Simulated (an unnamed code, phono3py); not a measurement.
# Phonon transport in ZnS (F-43m)

Wanted: κ(T), lifetimes and mean free paths for ZnS.

Experimental results on record:
- thermal conductivity 27 W/m/K near room temperature (given in “Combining the AFLOW GIBBS and Elastic Libraries to efficiently and robustly screen thermo-mechanical properties of solids”, 2017, arXiv:1611.05714)

Main program and level: unnamed code; DFT LDA, scalar-relativistic, plane waves, PAW.

The database entry behind the starting cell differs from later determinations by our own check (about 0.1 % short), so it need not match the best structure at ambient conditions.

## Step 1: The structure

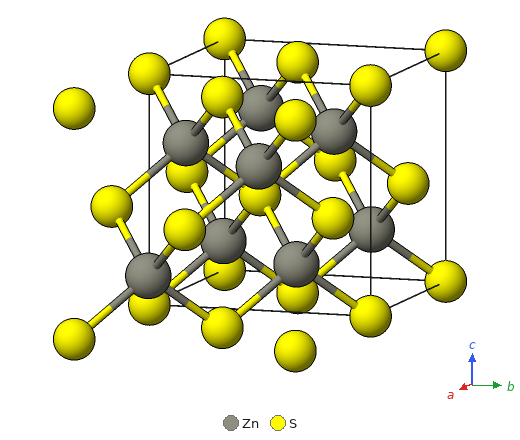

Start, viewed slightly off an axis; zinc grey, sulfur yellow. 2×1×1 cells are drawn. This picture shows the conventional cell, with its axes. Bonds to atoms that aren't drawn are left out. Some periodic images of atoms are drawn too.

## Step 2: A first coarse run

Before spending time, one coarse run tells the gap and the pressure of the starting cell.

Contents of input.yaml:

```yaml
crystal:
  lattice:
    - [0.0, 2.702, 2.702]
    - [2.702, 0.0, 2.702]
    - [2.702, 2.702, 0.0]
  atoms:
    - { symbol: Zn, position: [0.25, 0.25, 0.25] }
    - { symbol: S, position: [0.0, 0.0, 0.0] }
kpoints:
  mp_grid: { grid: [6, 6, 6] }
hamiltonian:
  xc: lda
scf:
  occupations: { method: gaussian, width: 0.1 }
output:
  forces: true
  stress: true
  eigenvalues: true
```

Command:

```bash
$ dft run input.yaml --threads 8 --pin off --max-ram 16384MiB --backend cpu --events-out ev --progress --plain --runs-dir out
```

Numbers of over 12 decimals in the logs are rounded to 6 here.

The program printed:

```text
Engine: dft, aarch64-unknown-linux-gnu
Pseudopotentials: kind: paw
Pseudopotential: Zn, paw, valence charge 12, recommended cutoff 420 eV (normal), Zn.paw
Pseudopotential: S, paw, valence charge 6, recommended cutoff 420 eV (normal), S.paw
Functional definition: SPW92
  exchange = slater_x
  correlation = pw_c
Crystal: 2 atoms, lattice volume = 39.454 Å³
Basis set: ecut = 420 eV, 749 PW (Γ)
Bands: 13, of which v1, the nominal top of the filled ones, is band 9 counted from 1 (8 counted from 0)
Symmetry: 24 space group operations
Space group: F-43m (ITA 216), of the structure as read, at distance tolerance 3.4e-5 Å
k-points: 16 of 216 (time reversal used)
Non-local potential: Zn, projectors of the file, l = 0: 2, l = 1: 2, l = 2: 3, l = 3: 1
Non-local potential: S, projectors of the file, l = 0: 2, l = 1: 2, l = 2: 2
PAW form: soft (Blöchl's): semilocal exchange-correlation on the pseudo side does not see the compensation charge
PAW frozen core: Zn, regenerated for the run's functional, and the local potential with it (the file was generated under x = pbe(κ = 0.804, μ = 0.219515), c = pbe(β = 0.066725))
PAW frozen core: S, regenerated for the run's functional, and the local potential with it (the file was generated under x = pbe(κ = 0.804, μ = 0.219515), c = pbe(β = 0.066725))
PAW one-centre angular grid: Zn, 590 points (default); XC on 64 Gauss nodes
PAW one-centre angular grid: S, 110 points (default); XC on 64 Gauss nodes
Initial density: superposition of atomic densities (neutral atoms: chi_scale 0, normalization atom), corrected by the library's trained network
Initial wavefunctions: pseudopotential atomic-orbital guess
Functional: x = slater, c = lda
SCF iter   1: F=—  HF=-4117.407123 eV  |F-HF|=—  |Δ(HF+E_count)|=         —  Δρ=7.03e-3  dr2=1.88e-2  ethr=1.77e-3  ⟨swp⟩=5.0  Hψ=1189  notcnv=0
preconditioner: auto → none  [insulator: Δε(μ)=1.784 eV  Ē_g=12.115 eV  σ=0.100 eV  W_gap=1.00  n_scr=14 (ndim 8)  ℏωp=25.1 eV  f_vac=0.026  D(μ)=0.00/eV (n_scr^D=0)  ε∞_Penn≈5.3]
SCF iter   2: F=—  HF=-4117.401343 eV  |F-HF|=—  |Δ(HF+E_count)|=   5.78e-3  Δρ=2.35e-3  dr2=1.03e-3  ethr=1.04e-4  ⟨swp⟩=2.3  Hψ=479  notcnv=0
SCF iter   3: F=—  HF=-4117.401053 eV  |F-HF|=—  |Δ(HF+E_count)|=   2.90e-4  Δρ=1.11e-3  dr2=2.24e-4  ethr=5.72e-6  ⟨swp⟩=2.1  Hψ=351  notcnv=0
SCF iter   4: F=—  HF=-4117.401021 eV  |F-HF|=—  |Δ(HF+E_count)|=   3.24e-5  Δρ=4.00e-4  dr2=4.17e-5  ethr=1.25e-6  ⟨swp⟩=2.3  Hψ=333  notcnv=0
SCF iter   5: F=—  HF=-4117.400997 eV  |F-HF|=—  |Δ(HF+E_count)|=   2.33e-5  Δρ=3.29e-5  dr2=4.79e-7  ethr=2.32e-7  ⟨swp⟩=2.0  Hψ=336  notcnv=0
SCF iter   6: F=-4117.400997 eV  HF=-4117.400997 eV  |F-HF|=1.97e-8  |Δ(HF+E_count)|=   1.65e-7  Δρ=1.01e-5  dr2=2.02e-8  ethr=5.56e-10  ⟨swp⟩=5.2  Hψ=1034  notcnv=0
SCF 1 converged in 6 iterations: F = -4117.400997 eV  dr2 = 2.02e-8
  greatest PAW one-centre occupation: 0.984 electrons in one spin orbital (limit 2), on the Zn atom at site 0 (counted from 0), in its partial waves of l = 2
SCF converged after 6 iterations
Free energy (F): -4117.400997 eV
Harris-Foulkes:  -4117.400997 eV  (|F-HF|=1.97e-8)
Internal energy: -4117.400997 eV  (E = F + TS)
E sigma→0 (E₀):  -4117.400997 eV
Fermi energy:    6.440565 eV
--- Per-component energies (eV) ---
  E_band       = -1.729770
  E_kinetic    = 238.604572
  E_local      = -2045.891658  (includes V_loc(G=0)·N_el)
  E_nonlocal   = 646.379188
  E_hartree    = 852.143988
  E_xc         = -231.597936
  E_vxc        = -141.057611  (∫ρ·V_xc dr)
  E_paw        = -2325.369835  (= ΣΔE_a)
  E_vpaw       = -404.056180  (= ΣTr[D̂ρ^β])
  E_aug_tail   = -0.000361  (compensation charges beyond the density's cutoff)
  E_ewald      = -1253.379294
  E_core_change = 1.710339  (= ΣΔE_core)
  E_smearing   = -0.000000  (= −TS)
  E_closure    = -0.000000  (closes the sum)
  Σ components = -4117.400997   (vs F -4117.400997, Δ=0.00e0)
--- Forces (eV/Å), atoms counted from 1 ---
  atom   1  Zn    -0.00000000     0.00000000     0.00000000
  atom   2  S      0.00000000    -0.00000000    -0.00000000
  max |Σ_I F_I| component: 2.31e-17 eV/Å
--- Stress (GPa, compression-positive) ---
       -4.532916      -0.000000      -0.000000
        0.000000      -4.532916       0.000000
       -0.000000       0.000000      -4.532916
  P = ⅓ Tr σ = -4.5329 GPa (-45.329 kbar)
--- Band table (eV; the first three rows and the last of 16) ---
  k-point 0: bands = [... 5 lower, -0.4951, 5.5095, 5.5095, 5.5095, 7.3658, 11.7279, 11.7279, 11.7279]
  k-point 1: bands = [... 5 lower, -0.4971, 3.7624, 5.2588, 5.2588, 8.5159, 11.6862, 12.1306, 12.1306]
  k-point 2: bands = [... 5 lower, -0.4836, 1.5272, 4.8259, 4.8259, 8.7239, 12.3802, 12.3802, 13.1123]
  k-point 15: bands = [... 5 lower, -0.1312, 0.8332, 2.8371, 2.8599, 10.1573, 10.6898, 14.3060, 14.3146]
```

It took 0.35 s on 8 threads of Arm Neoverse V1, shared host; peak memory 0.3 GiB.

Numbers from this step:

| Item | Value |
| --- | --- |
| pressure | -4.533 GPa |
| gap on the k-mesh | 1.856 eV |
| volume per atom | 19.73 Å³ |

The start is under -4.5 GPa at this level and looks like an insulator or semiconductor on this mesh.

## Step 3: Relaxation

Phonons are second derivatives about a minimum, so cell and atoms are relaxed first, inside the symmetry of the start.

input.yaml, the sections that differ from step 2:

```yaml
kpoints:
  mp_grid: { grid: [10, 10, 10] }
scf:
  occupations: { method: gaussian, width: 0.02 }
relax:
  adjacent_minimum: "off"
  f_tol: 0.005
  max_steps: 80
  cell: { stress_tol: 0.05 }
# crystal, hamiltonian, output: as in step 2
```

The program printed:

```text
[...]
Crystal: 2 atoms, lattice volume = 39.454 Å³
Basis set: ecut = 420 eV, 749 PW (Γ)
Bands: 13, of which v1, the nominal top of the filled ones, is band 9 counted from 1 (8 counted from 0)
Symmetry: 24 space group operations
[...]
k-points: 47 of 1000 (time reversal used)
[...]
SCF iter   1: F=—  HF=-4117.411317 eV  |F-HF|=—  |Δ(HF+E_count)|=         —  Δρ=7.17e-3  dr2=1.98e-2  ethr=1.77e-3  ⟨swp⟩=5.7  Hψ=3694  notcnv=0
[...]
SCF iter   6: F=-4117.404821 eV  HF=-4117.404821 eV  |F-HF|=1.78e-8  |Δ(HF+E_count)|=   1.68e-7  Δρ=9.71e-6  dr2=1.88e-8  ethr=5.56e-10  ⟨swp⟩=5.2  Hψ=2937  notcnv=0
SCF 1 converged in 6 iterations: F = -4117.404821 eV  dr2 = 1.88e-8
[...]
relax step   1: F+E_penalty+E_count = -4117.40482121 eV  Δ(F+E_penalty+E_count) = +0.000e0 eV  max|allowed force component| = 1.943e-16 eV/Å  Δτ_max = 0.0000 Å  P = -4.553 GPa  Ω = 39.454 Å³  (6 SCF iters, dr2 threshold 1.00e-7 eV, accepted)
Crystal: 2 atoms, lattice volume = 38.080 Å³
Basis set: ecut = 420 eV, 725 PW (Γ)
[...]
iter 1 solved again at ethr=6.84e-6 eV; its pass at ethr=3.10e-3 eV (dr2=1.23e-3 eV) is discarded
[...]
SCF iter   5: F=-4117.433790 eV  HF=-4117.433790 eV  |F-HF|=2.84e-8  |Δ(HF+E_count)|=   1.48e-6  Δρ=2.08e-5  dr2=8.78e-8  ethr=1.11e-9  ⟨swp⟩=6.1  Hψ=3261  notcnv=0
SCF 2 converged in 5 iterations: F = -4117.433790 eV  dr2 = 8.78e-8
[...]
relax step   2: F+E_penalty+E_count = -4117.43379044 eV  Δ(F+E_penalty+E_count) = -2.897e-2 eV  max|allowed force component| = 8.327e-17 eV/Å  Δτ_max = 0.0000 Å  P = -2.024 GPa  Ω = 38.080 Å³  energy of the carried Pulay correction = +4.085e-4 eV  (5 SCF iters, dr2 threshold 2.00e-7 eV, accepted)
Crystal: 2 atoms, lattice volume = 37.047 Å³
[...]
SCF iter   5: F=-4117.440033 eV  HF=-4117.440033 eV  |F-HF|=1.58e-8  |Δ(HF+E_count)|=   5.92e-7  Δρ=1.65e-5  dr2=5.29e-8  ethr=1.11e-9  ⟨swp⟩=5.7  Hψ=3069  notcnv=0
SCF 3 converged in 5 iterations: F = -4117.440033 eV  dr2 = 5.29e-8
relax step   3: F+E_penalty+E_count = -4117.44003289 eV  Δ(F+E_penalty+E_count) = -6.242e-3 eV  max|allowed force component| = 2.197e-17 eV/Å  Δτ_max = 0.0000 Å  P = +0.242 GPa  Ω = 37.047 Å³  energy of the carried Pulay correction = +7.251e-4 eV  (5 SCF iters, dr2 threshold 2.00e-7 eV, accepted)
[...]
relax step   4: F+E_penalty+E_count = -4117.44007687 eV  Δ(F+E_penalty+E_count) = -4.398e-5 eV  max|allowed force component| = 8.095e-17 eV/Å  Δτ_max = 0.0000 Å  P = -0.010 GPa  Ω = 37.155 Å³  energy of the carried Pulay correction = +6.917e-4 eV  (4 SCF iters, dr2 threshold 1.46e-7 eV, accepted)
[...]
SCF iter   6: F=-4117.439396 eV  HF=-4117.439396 eV  |F-HF|=1.82e-12  |Δ(HF+E_count)|=  4.73e-11  Δρ=1.14e-7  dr2=9.07e-13  ethr=1.00e-12  ⟨swp⟩=5.0  Hψ=2492  notcnv=0
SCF 5 converged in 6 iterations: F = -4117.439396 eV  dr2 = 9.07e-13
relax step   5: F+E_penalty+E_count = -4117.43939583 eV  Δ(F+E_penalty+E_count) = +6.810e-4 eV  max|allowed force component| = 8.327e-17 eV/Å  Δτ_max = 0.0000 Å  P = -0.012 GPa  Ω = 37.155 Å³  stress off target by 1.21e-2 GPa  SCF on the basis re-selected at this cell (its energy is not comparable with the rows above)  (6 SCF iters)
basis re-selected at this cell: Δ(F+E_penalty+E_count) = +6.810e-4 eV, ΔP = -0.002 GPa vs the last step (what re-selecting the basis moved, of the pressure what is left beyond the Pulay correction that the steps carried, after the strain that the cell walked since its last selection, with what the two solves' SCF thresholds leave and, on support functions, any second-order correction that the steps lacked; it is no m [...]
SCF converged after 6 iterations
Free energy (F): -4117.439396 eV
[...]
Internal energy: -4117.439396 eV  (E = F + TS)
E sigma→0 (E₀):  -4117.439396 eV
Fermi energy:    7.377111 eV
[...]
--- Stress (GPa, compression-positive) ---
       -0.012071      -0.000000      -0.000000
       -0.000000      -0.012071       0.000000
       -0.000000       0.000000      -0.012071
  P = ⅓ Tr σ = -0.0121 GPa (-0.121 kbar)
--- Band table (eV; the first three rows and the last of 47) ---
  k-point 0: bands = [... 5 lower, 0.1266, 6.3144, 6.3144, 6.3144, 8.4396, 12.4858, 12.4858, 12.4858]
  k-point 1: bands = [... 5 lower, 0.1250, 5.4600, 6.2038, 6.2038, 9.0736, 12.4137, 12.6711, 12.6711]
  k-point 2: bands = [... 5 lower, 0.1246, 4.0011, 5.9380, 5.9380, 9.6840, 12.7315, 13.0351, 13.0351]
  k-point 46: bands = [... 5 lower, 0.5793, 1.3485, 3.2639, 3.3501, 11.4035, 12.0737, 14.6170, 14.7173]
--- Relaxed structure (4 steps of the walk, 4 accepted, 1 SCFs on fresh bases) ---
  F+E_penalty+E_count = -4117.43939583 eV   max|allowed force component| = 8.327e-17 eV/Å   (the final SCF, on the basis selected at the relaxed cell)
  cell:  # Å, volume = 37.1548 Å³
    - [0, 2.648469, 2.648469]
    - [2.648469, 0, 2.648469]
    - [2.648469, 2.648469, 0]
  atoms:
    - { symbol: Zn, position: [0.250000, 0.250000, 0.250000] }
    - { symbol: S, position: [0, 0, 0] }
```

It took 2.6 s on 8 threads; peak memory 0.38 GiB; 17 s of CPU time.

The steps of the relaxation:

| step | energy less that of the first step (eV) | largest force component (eV/Å) | pressure (GPa) | volume (Å³) |
| --- | --- | --- | --- | --- |
| 1 | 0.0000 | 0.0000 | -4.55 | 39.45 |
| 2 | -0.0290 | 0.0000 | -2.02 | 38.08 |
| 3 | -0.0352 | 0.0000 | 0.24 | 37.05 |
| 4 | -0.0353 | 0.0000 | -0.01 | 37.15 |
| 5* | -0.0346 | 0.0000 | -0.01 | 37.15 |

Relaxation steps marked * repeat the geometry before them on a plane-wave basis chosen anew for their cell, so energy and pressure can jump there.

The run keeps the 24 symmetry operations that it works with, so distortions that break them were not tested.

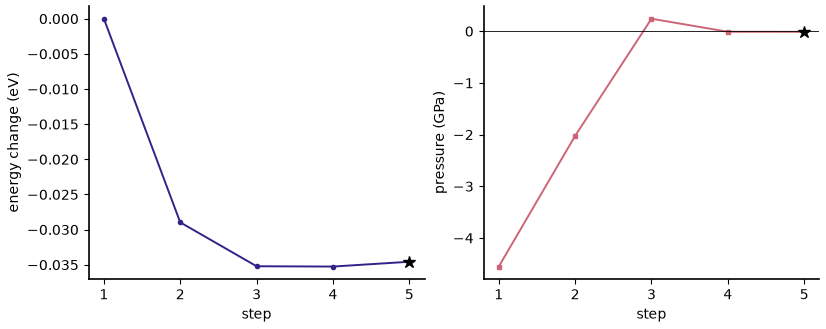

Energy and pressure along the relaxation. Stars mark steps on a basis chosen anew.

| conventional cell, symmetrised | before | after | change |
| --- | --- | --- | --- |
| a (Å) | 5.404 | 5.297 | -2.0 % |
| b (Å) | 5.404 | 5.297 | -2.0 % |
| c (Å) | 5.404 | 5.297 | -2.0 % |
| volume (Å³/atom) | 19.73 | 18.58 | -5.8 % |

The relaxed structure:

```xyz
2
Lattice="0.0000 2.6485 2.6485 2.6485 0.0000 2.6485 2.6485 2.6485 0.0000" Properties=species:S:1:pos:R:3 pbc="T T T"
Zn    1.3242    1.3242    1.3242
S     0.0000    0.0000    0.0000
```

Numbers from this step:

| Property | Result |
| --- | --- |
| pressure | -0.01207 GPa |
| gap on the k-mesh | 2.125 eV |
| volume per atom | 18.58 Å³ |

The relaxation ends with a pressure of -0.01 GPa.

## Step 4: Tight relaxation

The relaxation is repeated with tighter thresholds on force and stress, since phonons are sensitive to what is left; a change of mesh or smearing in the input moves the cell too.

Contents of input.yaml:

```yaml
crystal:
  lattice:
    - [0.0, 2.6484690875, 2.6484690875]
    - [2.6484690875, 0.0, 2.6484690875]
    - [2.6484690875, 2.6484690875, 0.0]
  atoms:
    - { symbol: Zn, position: [0.25, 0.25, 0.25] }
    - { symbol: S, position: [0.0, 0.0, 0.0] }
kpoints:
  mp_grid: { grid: [12, 12, 12] }
hamiltonian:
  xc: lda
scf:
  occupations: { method: fixed }
output:
  forces: true
  stress: true
  eigenvalues: true
relax:
  adjacent_minimum: "off"
  f_tol: 0.001
  max_steps: 60
  cell: { stress_tol: 0.01 }
```

The program printed:

```text
[...]
Crystal: 2 atoms, lattice volume = 37.155 Å³
Basis set: ecut = 420 eV, 725 PW (Γ)
Bands: 13, of which v1, the nominal top of the filled ones, is band 9 counted from 1 (8 counted from 0)
Symmetry: 24 space group operations
[...]
k-points: 72 of 1728 (time reversal used)
[...]
k-point 71: bands = [... 5 lower, 0.6027, 1.3417, 3.2080, 3.3041, 11.8199, 12.4710, 14.1012, 14.2756]
--- Relaxed structure (2 steps of the walk, 2 accepted, 1 SCFs on fresh bases) ---
[...]
cell:  # Å, volume = 37.1518 Å³
    - [0, 2.648399, 2.648399]
    - [2.648399, 0, 2.648399]
    - [2.648399, 2.648399, 0]
  atoms:
    - { symbol: Zn, position: [0.25, 0.25, 0.25] }
    - { symbol: S, position: [0, 0, 0] }
[key lines of the parts left out:]
SCF converged after 6 iterations
Free energy (F): -4117.439437 eV
Fermi energy:    6.315482 eV
P = ⅓ Tr σ = -0.0051 GPa (-0.051 kbar)
```

Elapsed: 2 s, on 8 threads; peak memory 0.4 GiB.

Little changed from the start: no atom moved by 0.005 Å and no cell edge by 0.1 %.

Numbers from this step:

```
pressure          : -0.005062 GPa
gap on the k-mesh : 2.126 eV
```

The residual pressure is -0.0051 GPa, small enough for phonons.

## Step 5: A faulty attempt

This input was changed on purpose, to see how the program answers.

Contents of input.yaml:

```yaml
crystal:
  lattice:
    - [0.0, 2.648399343, 2.648399343]
    - [2.648399343, 0.0, 2.648399343]
    - [2.648399343, 2.648399343, 0.0]
  atoms:
    - { symbol: Zn, position: [0.25, 0.25, 0.25] }
    - { symbol: S, position: [0.0, 0.0, 0.0] }
kpoints:
  mp_grid: { grid: [8, 8, 8] }
hamiltonian:
  xc: lda
scf:
  occupations: { method: fixed }
  max_iter: 100
output:
  eigenvalues: true
phonons:
  supercell: [2, 2, 2]
  dielectric: false
  third_order: { supercell: [2, 2, 2], pair_cutoff: 2.444 }
  lattice_thermal_conductivity:
    qmesh: [11, 12, 13]
    temperatures: [300]
    isotope_mass_variance:
      - { species: S, variance: 0.0001651 }
      - { species: Zn, variance: 0.0005982 }
```

The program printed:

```text
Error: invalid value for `phonons.lattice_thermal_conductivity.qmesh`: [11, 12, 13] is not mapped onto itself by every operation of the crystal's point group, which phonons.lattice_thermal_conductivity requires of this mesh (its Boltzmann solve uses the whole point group); the smallest at or above it that is: [13, 13, 13]
```

Run time: 0.1 s. Hardware: 8 threads; peak memory 0.096 GiB.

The program refused the input before any cycle.

The program's message: “Error: invalid value for `phonons.lattice_thermal_conductivity.qmesh`: [11, 12, 13] is not mapped onto itself by every operation of the crystal's point group, which phonons.lattice_thermal_conductivit …”

The fault put into the input: a q mesh that breaks the point group.

(Continued in part 2 of 3.)

[Logs are printed without paths, hosts, clocks, repeated set-up lines and the standing remarks that a program may print on its own settings, such as how far it seeks lower states.]

[Hosts, paths, dates, database ids (printed as entryN), source tags and the programs' standing remarks are cut or masked in the printed files.]

[A step with changed settings may run another functional than the one named; its input shows which.]
